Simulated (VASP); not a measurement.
# How the atoms sit in TeO₂

TeO₂ (space group P4₁2₁2, No. 92); a = 4.731 Å and c = 7.361 Å. This is the relaxed structure, by LDA in VASP.

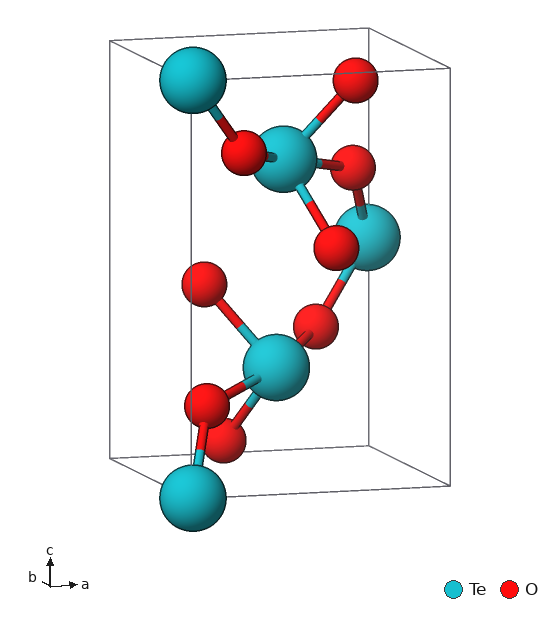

An atom on a face belongs half to this cell, one on an edge a quarter and one at a corner an eighth, since the neighbouring cells share it. That gives:

| element | place | drawn | share of each | atoms |
| --- | --- | --- | --- | --- |
| Te | on a face | 2 | 1/2 | 1 |
| Te | inside | 3 | 1 | 3 |
| O | inside | 8 | 1 | 8 |

So the cell holds 4 Te and 8 O, which is four formula units of TeO₂.

Its volume is 164.72 Å³ and the atoms in it weigh 638.39 u, so the density is 638.39 × 1.6605 / 164.72 = 6.44 g/cm³.

Run time: 82 s on 16 MPI ranks of Intel Xeon 6975P-C (Granite Rapids), shared host (VASP, cell relaxation, LDA, TeO2, 12 atoms, k-mesh 4×4×4, cutoff 520 eV).
